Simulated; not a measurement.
## The energy per atom of Ga2FeO4 (Imma)

A reference phase for chemical potentials: Ga2FeO4 (Imma).

Calculated with an electronic-structure code; plane-wave PAW DFT, r2SCAN; relaxation of a reference phase for chemical potentials; PAW set soft_1.

In doubt: warnings of the run leave room for a lower electronic state, so energies may not be the lowest and differences between runs may mislead; on Fe and Co compounds r2SCAN can change the orbital order between nearby geometries, unless the shell is half filled, which bears on forces and vibrations.

### Step 1. Starting point

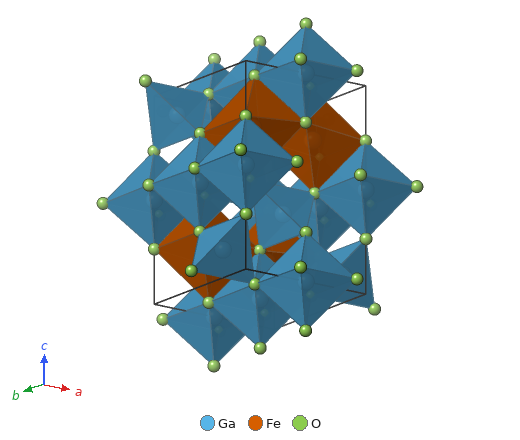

The cell as given, from a free direction (gallium blue, iron orange, oxygen green). This picture shows the conventional cell, with its axes. Some periodic images of atoms are drawn too.

### Step 2. Reference phase

Lattice and positions are set free, within the symmetry that the program keeps.

r2scan/input.yaml

```yaml
crystal:
  lattice:
    - [-2.8881386, 2.9976099, 4.2139435]
    - [2.8881386, -2.9976099, 4.2139435]
    - [2.8881386, 2.9976099, -4.2139435]
  atoms:
    - { symbol: Ga, position: [0.88462712, 0.13462712, 0.75] }
    - { symbol: Ga, position: [0.11537288, 0.86537288, 0.25] }
    - { symbol: Ga, position: [0.5, 0.5, 0.0] }
    - { symbol: Ga, position: [0.0, 0.5, 0.5] }
    - { symbol: Fe, position: [0.5, 0.0, 0.0], spin: 4.0 }
    - { symbol: Fe, position: [0.5, 0.5, 0.5], spin: 4.0 }
    - { symbol: O, position: [0.24816456, 0.73322436, 0.98505979] }
    - { symbol: O, position: [0.24816456, 0.26310477, 0.51494021] }
    - { symbol: O, position: [0.75183544, 0.73689522, 0.48505979] }
    - { symbol: O, position: [0.75183544, 0.26677565, 0.01494021] }
    - { symbol: O, position: [0.73287167, 0.73526652, 0.99760515] }
    - { symbol: O, position: [0.23766137, 0.73526652, 0.50239485] }
    - { symbol: O, position: [0.76233863, 0.26473348, 0.49760515] }
    - { symbol: O, position: [0.26712833, 0.26473348, 0.00239485] }
magnetization:
  spin_polarized: true
basis:
  ecutwfc: 500
  xc_grid: 2
hamiltonian:
  xc: r2scan
  pseudopotentials: { kind: paw, paw: { folder: soft_1 } }
kpoints:
  mp_grid: { grid: [7, 7, 7] }
scf:
  occupations: { method: fermi_dirac, width: 0.01 }
  max_iter: 150
output:
  forces: true
  stress: true
relax:
  f_tol: 0.01
  max_steps: 60
  cell: {}
checkpoint:
  write: "../r2scan.run"
  compress: false
  write_wavefunctions: false
  write_every: 100000
```

Launch:

```
$ dft run input.yaml --threads 4 --pin off --max-ram 6594MiB --backend cpu --events-out ev --progress --plain --runs-dir out
```

Numbers of over 12 decimals in the logs are rounded to 6 here.

The log of the run:

```text
[... repeated set-up lines and file paths are left out, and long positions are rounded to six places ...]
Engine: dft, aarch64-unknown-linux-gnu
Pseudopotentials: kind: paw
Pseudopotential: Ga, paw, valence charge 13, recommended cutoff 500 eV (meta_gga), soft_1/Ga.paw
Pseudopotential: Fe, paw, valence charge 16, recommended cutoff 500 eV (meta_gga), soft_1/Fe.paw
Pseudopotential: O, paw, valence charge 6, recommended cutoff 500 eV (meta_gga), soft_1/O.paw
Functional definition: r2SCAN
  parameter k0 = 0.174
  parameter k1 = 0.065
  parameter a1 = 4.9479
  exchange = r2scan_x(k0 = k0, k1 = k1, a1 = a1)
  correlation = r2scan_c
Crystal: 14 atoms, lattice volume = 145.929 Å³
Basis set: ecut = 500 eV, 3699 PW (Γ), exchange–correlation on 90×90×90 points (8 copies of the dense FFT grid, shifted against one another)
Bands: 84, of which v1, the nominal top of the filled ones, is band 66 counted from 1 (65 counted from 0)
Symmetry: 8 space group operations
Space group: Imma (ITA 74), of the structure as read, at distance tolerance 5.3e-5 Å
Magnetic group: BNS 74.554 (UNI 652), of the structure as read, at distance tolerance 5.3e-5 Å
k-points: 64 of 343
Non-local potential: Ga, projectors of the file, l = 0: 2, l = 1: 2, l = 2: 3, l = 3: 1
Non-local potential: Fe, projectors of the file, l = 0: 3, l = 1: 2, l = 2: 3, l = 3: 1
Non-local potential: O, projectors of the file, l = 0: 2, l = 1: 2, l = 2: 1
PAW form: soft (Blöchl's): semilocal exchange-correlation on the pseudo side does not see the compensation charge
PAW frozen core: Ga, regenerated for the run's functional (the file was generated under x = pbe(κ = 0.804, μ = 0.219515), c = pbe(β = 0.066725))
PAW frozen core: Fe, regenerated for the run's functional (the file was generated under x = pbe(κ = 0.804, μ = 0.219515), c = pbe(β = 0.066725))
PAW frozen core: O, regenerated for the run's functional (the file was generated under x = pbe(κ = 0.804, μ = 0.219515), c = pbe(β = 0.066725))
PAW one-centre angular grid: Ga, 590 points (default); XC on 160 Gauss nodes
PAW one-centre angular grid: Fe, 590 points (default); XC on 160 Gauss nodes
PAW one-centre angular grid: O, 302 points (default); XC on 160 Gauss nodes
Initial density: superposition of atomic densities (chi_scale 0.1, normalization cell, long waves kept (reshape's long-wave potential 0.06 eV rms))
Starting moments: Σ|m| = 8 μB on 2 of 14 sites
Initial wavefunctions: pseudopotential atomic-orbital guess
Functional: x = r2scan, c = r2scan; τ floored in thin density (d = 2e-4 eV/Å³)
SCF iter   1: F=—  HF=-28687.712738 eV  |F-HF|=—  |Δ(HF+E_count)|=         —  Δρ=7.45e-2 (↑7.45e-2 ↓6.40e-2)  dr2=1.88e1  dr2_τ=1.41e-1  dr2_m=3.25e-1  M=8.000 μB ∫|m|=8.007 μB  β_m=1.00  ethr=3.10e-3  ⟨swp⟩=6.0  Hψ=37153  notcnv=0  defer=16
Mixer restart at iter 1: flushing history
preconditioner: auto → Kerker (q_TF=auto, 2.683 Å⁻¹)  [metal: Δε(μ)=0.002 eV  Ē_g=17.188 eV  σ=0.010 eV  W_gap=0.06  n_scr=58 (ndim 8)  ℏωp=33.1 eV  f_vac=0.000  D(μ)=10.89/eV (n_scr^D=124)]
spin=Collinear: Kerker preconditioning applied to the charge; magnetization (m = ρ↑ − ρ↓) channel mixes plain (no charge-response kernel on spin).
SCF iter   2: F=—  HF=-28686.977149 eV  |F-HF|=—  |Δ(HF+E_count)|=   7.36e-1  Δρ=4.64e-2 (↑4.46e-2 ↓4.64e-2)  dr2=9.05e0  dr2_τ=5.73e-2  dr2_m=5.01e-2  M=8.004 μB ∫|m|=8.074 μB  β_m=1.00  ethr=3.10e-3  ⟨swp⟩=2.6  Hψ=22155  notcnv=0  defer=1342  κ⁻¹=1.0e0(r=1)
SCF iter   3: F=—  HF=-28686.444508 eV  |F-HF|=—  |Δ(HF+E_count)|=   5.33e-1  Δρ=2.06e-2 (↑2.06e-2 ↓1.69e-2)  dr2=1.85e0  dr2_τ=1.30e-2  dr2_m=7.81e-2  M=8.006 μB ∫|m|=8.163 μB  β_m=1.00  ethr=3.10e-3  ⟨swp⟩=2.7  Hψ=22575  notcnv=0  defer=1228  κ⁻¹=6.8e-2(r=2)
SCF iter   4: F=—  HF=-28686.330314 eV  |F-HF|=—  |Δ(HF+E_count)|=   1.14e-1  Δρ=1.06e-2 (↑9.60e-3 ↓1.06e-2)  dr2=7.20e-1  dr2_τ=5.40e-3  dr2_m=3.90e-3  M=8.015 μB ∫|m|=8.155 μB  β_m=1.00  ethr=1.40e-3  ⟨swp⟩=2.4  Hψ=22255  notcnv=0  defer=1183  κ⁻¹=3.9e-2(r=3)
SCF iter   5: F=—  HF=-28686.270291 eV  |F-HF|=—  |Δ(HF+E_count)|=   6.00e-2  Δρ=8.37e-3 (↑6.62e-3 ↓8.37e-3)  dr2=2.83e-1  dr2_τ=3.13e-3  dr2_m=4.43e-3  M=8.053 μB ∫|m|=8.167 μB  β_m=1.00  ethr=5.45e-4  ⟨swp⟩=2.9  Hψ=16537  notcnv=0  defer=1183  κ⁻¹=5.8e-3(r=4)
SCF iter   6: F=—  HF=-28686.566464 eV  |F-HF|=—  |Δ(HF+E_count)|=         —  Δρ=1.54e-2 (↑4.23e-3 ↓1.54e-2)  dr2=1.78e-1  dr2_τ=2.59e-3  dr2_m=6.06e-2  M=8.061 μB ∫|m|=8.174 μB  β_m=1.00  ethr=2.15e-4  ⟨swp⟩=2.5  Hψ=22635  notcnv=0  defer=1155
Mixer restart at iter 6: flushing history
SCF iter   7: F=—  HF=-28686.511678 eV  |F-HF|=—  |Δ(HF+E_count)|=   5.48e-2  Δρ=4.90e-3 (↑4.54e-3 ↓4.90e-3)  dr2=8.86e-2  dr2_τ=5.26e-4  dr2_m=1.16e-3  M=8.088 μB ∫|m|=8.203 μB  β_m=1.00  ethr=3.79e-5  ⟨swp⟩=3.2  Hψ=21920  notcnv=0  defer=1152
SCF iter   8: F=—  HF=-28686.489915 eV  |F-HF|=—  |Δ(HF+E_count)|=   2.18e-2  Δρ=2.41e-3 (↑2.05e-3 ↓2.41e-3)  dr2=2.48e-2  dr2_τ=3.88e-4  dr2_m=1.30e-4  M=8.087 μB ∫|m|=8.197 μB  β_m=1.00  ethr=3.79e-5  ⟨swp⟩=2.5  Hψ=21857  notcnv=0  defer=1152  κ⁻¹=1.0e0(r=1)
SCF iter   9: F=—  HF=-28686.489972 eV  |F-HF|=—  |Δ(HF+E_count)|=   5.69e-5  Δρ=1.07e-3 (↑1.04e-3 ↓1.07e-3)  dr2=6.82e-3  dr2_τ=2.91e-5  dr2_m=4.56e-5  M=8.087 μB ∫|m|=8.192 μB  β_m=1.00  ethr=1.88e-5  ⟨swp⟩=2.5  Hψ=21529  notcnv=0  defer=1151  κ⁻¹=3.3e-2(r=2)
SCF iter  10: F=—  HF=-28686.490824 eV  |F-HF|=—  |Δ(HF+E_count)|=   8.52e-4  Δρ=7.65e-4 (↑5.99e-4 ↓7.65e-4)  dr2=3.06e-3  dr2_τ=1.74e-5  dr2_m=2.68e-5  M=8.087 μB ∫|m|=8.193 μB  β_m=1.00  ethr=5.16e-6  ⟨swp⟩=2.0  Hψ=12465  notcnv=0  defer=1151  κ⁻¹=1.2e-2(r=3)
SCF iter  11: F=—  HF=-28686.491281 eV  |F-HF|=—  |Δ(HF+E_count)|=   4.57e-4  Δρ=4.82e-4 (↑3.88e-4 ↓4.82e-4)  dr2=7.29e-4  dr2_τ=6.05e-6  dr2_m=6.83e-6  M=8.087 μB ∫|m|=8.193 μB  β_m=1.00  ethr=2.32e-6  ⟨swp⟩=2.4  Hψ=20502  notcnv=0  defer=1151  κ⁻¹=2.0e-3(r=4)
SCF iter  12: F=—  HF=-28686.491517 eV  |F-HF|=—  |Δ(HF+E_count)|=   2.36e-4  Δρ=4.03e-4 (↑2.81e-4 ↓4.03e-4)  dr2=3.67e-4  dr2_τ=2.75e-6  dr2_m=8.22e-6  M=8.087 μB ∫|m|=8.192 μB  β_m=1.00  ethr=5.52e-7  ⟨swp⟩=2.0  Hψ=11657  notcnv=0  defer=1151  κ⁻¹=8.4e-4(r=5)
SCF iter  13: F=—  HF=-28686.491784 eV  |F-HF|=—  |Δ(HF+E_count)|=   2.67e-4  Δρ=3.12e-4 (↑1.78e-4 ↓3.12e-4)  dr2=1.49e-4  dr2_τ=1.29e-6  dr2_m=6.92e-6  M=8.087 μB ∫|m|=8.192 μB  β_m=1.00  ethr=2.78e-7  ⟨swp⟩=2.0  Hψ=19865  notcnv=0  defer=1151  κ⁻¹=8.7e-5(r=6)
[...]
SCF iter   2: F=—  HF=-28686.494705 eV  |F-HF|=—  |Δ(HF+E_count)|=   1.55e-4  Δρ=3.59e-5 (↑3.56e-5 ↓3.59e-5)  dr2=1.78e-7  dr2_τ=7.69e-7  dr2_m=1.93e-8  M=8.087 μB ∫|m|=8.191 μB  β_m=1.00  ethr=2.70e-10  ⟨swp⟩=2.9  Hψ=20047  notcnv=0  κ⁻¹=1.0e0(r=1)
SCF iter   3: F=—  HF=-28686.494714 eV  |F-HF|=—  |Δ(HF+E_count)|=   8.49e-6  Δρ=2.87e-5 (↑2.86e-5 ↓2.87e-5)  dr2=1.11e-7  dr2_τ=4.95e-7  dr2_m=4.23e-9  M=8.087 μB ∫|m|=8.191 μB  β_m=1.00  ethr=1.35e-10  ⟨swp⟩=2.0  Hψ=13565  notcnv=0  κ⁻¹=2.2e-2(r=2)
SCF iter   4: F=—  HF=-28686.494729 eV  |F-HF|=—  |Δ(HF+E_count)|=   1.52e-5  Δρ=5.66e-6 (↑5.60e-6 ↓5.66e-6)  dr2=7.39e-9  dr2_τ=1.80e-8  dr2_m=9.94e-10  M=8.087 μB ∫|m|=8.191 μB  β_m=1.00  ethr=8.42e-11  ⟨swp⟩=2.0  Hψ=18443  notcnv=0  κ⁻¹=3.6e-3(r=3)
SCF iter   5: F=—  HF=-28686.494730 eV  |F-HF|=—  |Δ(HF+E_count)|=   5.91e-7  Δρ=1.23e-6 (↑9.56e-7 ↓1.23e-6)  dr2=2.77e-9  dr2_τ=9.50e-11  dr2_m=1.51e-10  M=8.087 μB ∫|m|=8.191 μB  β_m=1.00  ethr=5.60e-12  ⟨swp⟩=2.0  Hψ=18573  notcnv=0  κ⁻¹=8.6e-4(r=4)
SCF iter   6: F=—  HF=-28686.494730 eV  |F-HF|=—  |Δ(HF+E_count)|=   5.49e-9  Δρ=9.31e-7 (↑5.82e-7 ↓9.31e-7)  dr2=1.44e-9  dr2_τ=1.40e-11  dr2_m=6.18e-11  M=8.087 μB ∫|m|=8.191 μB  β_m=1.00  ethr=2.09e-12  ⟨swp⟩=2.0  Hψ=19082  notcnv=0  κ⁻¹=8.5e-5(r=5)
SCF iter   7: F=—  HF=-28686.494730 eV  |F-HF|=—  |Δ(HF+E_count)|=   1.95e-9  Δρ=7.86e-7 (↑4.92e-7 ↓7.86e-7)  dr2=1.11e-9  dr2_τ=8.60e-12  dr2_m=3.39e-11  M=8.087 μB ∫|m|=8.191 μB  β_m=1.00  ethr=1.09e-12  ⟨swp⟩=2.0  Hψ=19154  notcnv=0  κ⁻¹=2.5e-5(r=6)
SCF iter   8: F=—  HF=-28686.494730 eV  |F-HF|=—  |Δ(HF+E_count)|=   1.63e-9  Δρ=5.84e-7 (↑3.79e-7 ↓5.84e-7)  dr2=6.48e-10  dr2_τ=7.48e-12  dr2_m=1.80e-11  M=8.087 μB ∫|m|=8.191 μB  β_m=1.00  ethr=1.00e-12  ⟨swp⟩=2.0  Hψ=19211  notcnv=0  κ⁻¹=1.3e-5(r=7)
SCF iter   9: F=—  HF=-28686.494730 eV  |F-HF|=—  |Δ(HF+E_count)|=  6.66e-10  Δρ=3.63e-7 (↑2.85e-7 ↓3.63e-7)  dr2=2.39e-10  dr2_τ=4.94e-12  dr2_m=5.98e-12  M=8.087 μB ∫|m|=8.191 μB  β_m=1.00  ethr=1.00e-12  ⟨swp⟩=2.0  Hψ=19211  notcnv=0  κ⁻¹=5.0e-6(r=8)
SCF iter  10: F=—  HF=-28686.494730 eV  |F-HF|=—  |Δ(HF+E_count)|=  5.02e-10  Δρ=3.27e-7 (↑2.25e-7 ↓3.27e-7)  dr2=2.01e-10  dr2_τ=2.76e-12  dr2_m=4.87e-12  M=8.087 μB ∫|m|=8.191 μB  β_m=1.00  ethr=1.00e-12  ⟨swp⟩=1.0  Hψ=10752  notcnv=0  κ⁻¹=6.2e-6(r=8)
SCF iter  11: F=—  HF=-28686.494730 eV  |F-HF|=—  |Δ(HF+E_count)|=  5.24e-10  Δρ=2.18e-7 (↑1.57e-7 ↓2.18e-7)  dr2=1.15e-10  dr2_τ=1.63e-12  dr2_m=2.31e-12  M=8.087 μB ∫|m|=8.191 μB  β_m=1.00  ethr=1.00e-12  ⟨swp⟩=2.0  Hψ=18429  notcnv=0  κ⁻¹=1.9e-6(r=8)
SCF iter  12: F=—  HF=-28686.494730 eV  |F-HF|=—  |Δ(HF+E_count)|=  3.09e-10  Δρ=1.37e-7 (↑1.02e-7 ↓1.37e-7)  dr2=4.76e-11  dr2_τ=7.50e-13  dr2_m=9.24e-13  M=8.087 μB ∫|m|=8.191 μB  β_m=1.00  ethr=1.00e-12  ⟨swp⟩=2.0  Hψ=11116  notcnv=0  κ⁻¹=2.3e-5(r=8)
SCF iter  13: F=-28686.494730 eV  HF=-28686.494730 eV  |F-HF|=2.91e-11  |Δ(HF+E_count)|=  1.67e-10  Δρ=9.43e-8 (↑6.15e-8 ↓9.43e-8)  dr2=2.26e-11  dr2_τ=3.47e-13  dr2_m=1.76e-12  M=8.087 μB ∫|m|=8.191 μB  ethr=1.00e-12  ⟨swp⟩=2.8  Hψ=34003  notcnv=0
SCF 6 converged in 13 iterations: F = -28686.494730 eV  dr2 = 2.26e-11
relax step   6: F+E_penalty+E_count = -28686.49472967 eV  Δ(F+E_penalty+E_count) = +1.375e-4 eV  max|allowed force component| = 3.063e-3 eV/Å  Δτ_max = 0.0000 Å  P = +0.006 GPa  Ω = 145.790 Å³  stress off target by 9.50e-3 GPa  SCF on the basis re-selected at this cell (its energy is not comparable with the rows above)  (13 SCF iters)
basis re-selected at this cell: Δ(F+E_penalty+E_count) = +1.375e-4 eV, ΔP = -0.000 GPa vs the last step (what re-selecting the basis moved, of the pressure what is left beyond the Pulay correction that the steps carried, after the strain that the cell walked [...]
WARN: an SCF from antiferromagnetic starting moments (0.00, 0.00, 0.00, 0.00, -4.00, 4.00, 0.00, 0.00, 0.00, 0.00, 0.00, 0.00, 0.00, 0.00 Bohr magnetons, atom by atom) was not made, by what the run has read of turns of its moments that order reads lower: the [...]
SCF converged after 13 iterations
Stability not checked: this state was not tested for a lower state beside it, because the mixer in use, unlike msr1, does not test its closes by its own steps (another_mixer; see scf.mixing.algorithm and scf.lower_state_search)
Magnetization: 8.0875 μB (70.0437 up, 61.9563 down)
Absolute magnetization: 8.1915 μB (∫|ρ↑−ρ↓|, with the PAW one-centre terms)
Spin contamination: 0.0255 ħ² per cell (⟨S²⟩ above its minimum at these occupations)
Per-site moments (μB) at R_I (Å): [(0.00361129, 0.768801), (0.00361129, 0.768801), (-0.00016922, 0.817388), [... 11 left out ...]
Free energy (F): -28686.494730 eV
Harris-Foulkes:  -28686.494730 eV  (|F-HF|=2.91e-11)
Internal energy: -28686.493490 eV  (E = F + TS)
E sigma→0 (E₀):  -28686.494110 eV
Entropy (-TS):   -0.001240 eV (-0.089 meV/atom)
Fermi energy:    12.243590 eV
--- Per-component energies (eV) ---
  E_band       = -773.824158
  E_kinetic    = 2451.345781
  E_local      = -12815.404763  (includes V_loc(G=0)·N_el)
  E_nonlocal   = 682.681735
  E_hartree    = 6495.273175
  E_xc         = -999.107642
  E_vxc        = -1345.081982  (∫ρ·V_xc dr)
  E_paw        = -12181.152548  (= ΣΔE_a)
  E_vpaw       = -2822.115294  (= ΣTr[D̂ρ^β])
  E_aug_tail   = 0.000417  (compensation charges beyond the density's cutoff)
  E_vtau       = 84.203489  (kinetic-family band-sum trace: ∫τ·v_τ [+ j·A + Jᵃ·Aᵃ] dr)
  E_ewald      = -12316.682907
  E_core_change = -3.446738  (= ΣΔE_core)
  E_smearing   = -0.001240  (= −TS)
  E_closure    = 0.000000  (closes the sum)
  Σ components = -28686.494730   (vs F -28686.494730, Δ=0.00e0)
--- Forces (eV/Å), atoms counted from 1 ---
  atom   1  Ga     0.00000000     0.00000000     0.00306310
  atom   2  Ga     0.00000000     0.00000000    -0.00306310
  atom   3  Ga     0.00000000     0.00000000     0.00000000
  atom   4  Ga     0.00000000     0.00000000     0.00000000
  atom   5  Fe     0.00000000     0.00000000     0.00000000
  atom   6  Fe     0.00000000     0.00000000    -0.00000000
  atom   7  O      0.00101398     0.00000000    -0.00014034
  atom   8  O     -0.00101398     0.00000000    -0.00014034
  atom   9  O      0.00101398     0.00000000     0.00014034
  atom  10  O     -0.00101398     0.00000000     0.00014034
  atom  11  O      0.00000000    -0.00144495     0.00035808
  atom  12  O      0.00000000     0.00144495     0.00035808
  atom  13  O      0.00000000    -0.00144495    -0.00035808
  atom  14  O      0.00000000     0.00144495    -0.00035808
  max |Σ_I F_I| component: 0.00e0 eV/Å
--- Stress (GPa, compression-positive) ---
        0.009505       0.000000       0.000000
        0.000000       0.004686       0.000000
        0.000000       0.000000       0.004052
  P = ⅓ Tr σ = 0.0061 GPa (0.061 kbar)
--- Relaxed structure (5 steps of the walk, 5 accepted, 1 SCFs on fresh bases) ---
  F+E_penalty+E_count = -28686.49472967 eV   max|allowed force component| = 3.063e-3 eV/Å   (the final SCF, on the basis selected at the relaxed cell)
  cell:  # Å, volume = 145.7896 Å³
    - [-2.897643, 2.993625, 4.201693]
    - [2.897643, -2.993625, 4.201693]
    - [2.897643, 2.993625, -4.201693]
  atoms:
    - { symbol: Ga, position: [0.884150, 0.134150, 0.750000] }
    - { symbol: Ga, position: [0.115850, 0.865850, 0.250000] }
    - { symbol: Ga, position: [0.500000, 0.500000, -1.6291431920954616e-19] }
    - { symbol: Ga, position: [0, 0.5, 0.5] }
    - { symbol: Fe, position: [0.5, -2.7755575615628914e-17, 0.0] }
    - { symbol: Fe, position: [0.5, 0.5, 0.5] }
    - { symbol: O, position: [0.247855, 0.732601, 0.984746] }
    - { symbol: O, position: [0.247855, 0.263109, 0.515254] }
    - { symbol: O, position: [0.752145, 0.736891, 0.484746] }
    - { symbol: O, position: [0.752145, 0.267399, 0.015254] }
    - { symbol: O, position: [0.733644, 0.735798, 0.997845] }
    - { symbol: O, position: [0.237953, 0.735798, 0.502155] }
    - { symbol: O, position: [0.762047, 0.264202, 0.497845] }
    - { symbol: O, position: [0.266356, 0.264202, 0.002155] }
```

It took 7.1 min on 4 threads of Arm Neoverse V1, shared host; peak memory 1.8 GiB.

Relaxation path:

```tsv
step	energy less that of the first step (eV)	largest force component (eV/Å)	pressure (GPa)	volume (Å³)
1	0.0000	0.0800	-0.21	145.93
2	-0.0020	0.0407	-0.11	145.88
3	-0.0024	0.0194	-0.01	145.81
4	-0.0025	0.0133	-0.02	145.81
5	-0.0026	0.0032	0.01	145.79
6*	-0.0024	0.0031	0.01	145.79
```

Relaxation steps marked * repeat the geometry before them on a plane-wave basis chosen anew for their cell, so energy and pressure can jump there.

The run keeps the 8 symmetry operations that it works with, so distortions that break them were not tested.

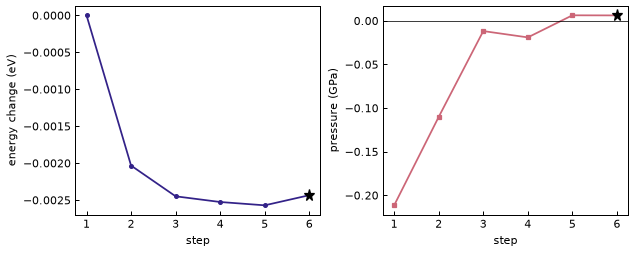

Energy and pressure along the relaxation. Stars mark steps on a basis chosen anew.

```tsv
conventional cell, symmetrised	before	after	change
a (Å)	5.776	5.795	+0.3 %
b (Å)	5.995	5.987	-0.1 %
c (Å)	8.428	8.403	-0.3 %
volume (Å³/atom)	10.42	10.41	-0.1 %
```

Final coordinates:

```xyz
14
Lattice="-2.8976 2.9936 4.2017 2.8976 -2.9936 4.2017 2.8976 2.9936 -4.2017" Properties=species:S:1:pos:R:3 pbc="T T T"
Ga    0.0000    4.4904    1.1273
Ga    2.8976   -1.4968    3.0744
Ga    0.0000    0.0000    4.2017
Ga    2.8976    0.0000    0.0000
Fe   -1.4488    1.4968    2.1008
Fe    1.4488    1.4968    2.1008
O     4.2581    1.4968   -0.0180
O     1.5372    1.4968   -0.0180
O     1.3604    1.4968    4.2197
O    -1.3604    1.4968    4.2197
O     2.8976    2.9807    1.9815
O     2.8976    0.0129    1.9815
O     0.0000    2.9807    2.2202
O     0.0000    0.0129    2.2202
```

Numbers from this step:

```
total moment                          : 8.087 μB
integral of the absolute spin density : 8.191 μB
spin contamination                    : 0.02553
energy per atom on the program's zero : -2049.0353 eV
```

Site moment by atom:

```tsv
atom	site moment (μB)
Ga1	0.00
Ga2	0.00
Ga3	0.00
Ga4	0.00
Fe5	3.43
Fe6	3.43
O7	0.04
O8	0.04
O9	0.04
O10	0.04
O11	0.10
O12	0.10
O13	0.10
O14	0.10
```

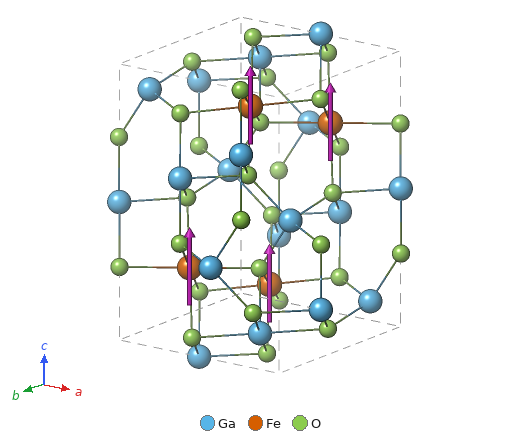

Site moment as arrows, the longest 3.43 μB. Up and down stand for the sign. Arrows give size and sign along the axis of quantisation, drawn up and down the page. Some periodic images of atoms are drawn too.

### Step 3. Summary of results

| Property | Result |
| --- | --- |
| formation energy from Ga (alpha-Ga (Cmce)), Fe (bcc) and O (O2 molecule) | -1.837 eV/atom |
| volume per atom, start and end | 10.42 and 10.41 Å³ |
| cell vectors at the end, lengths | 5.917, 5.917, 5.917 Å |
| total moment per atom | 0.58 μB |

The cell shrank by 0.1 % in volume. The energy per atom is on the program's own zero and has a meaning only in differences between runs alike. One magnetic start was tried, so a lower magnetic order may exist.

[Logs are printed without paths, hosts, clocks, repeated set-up lines and the standing remarks that a program may print on its own settings, such as how far it seeks lower states.]

[Elemental Th, Pa, Ac and Ra were run at their measured lattice, without relaxation.]

[Hosts, paths, dates, database ids (printed as entryN), source tags and the programs' standing remarks are cut or masked in the printed files.]
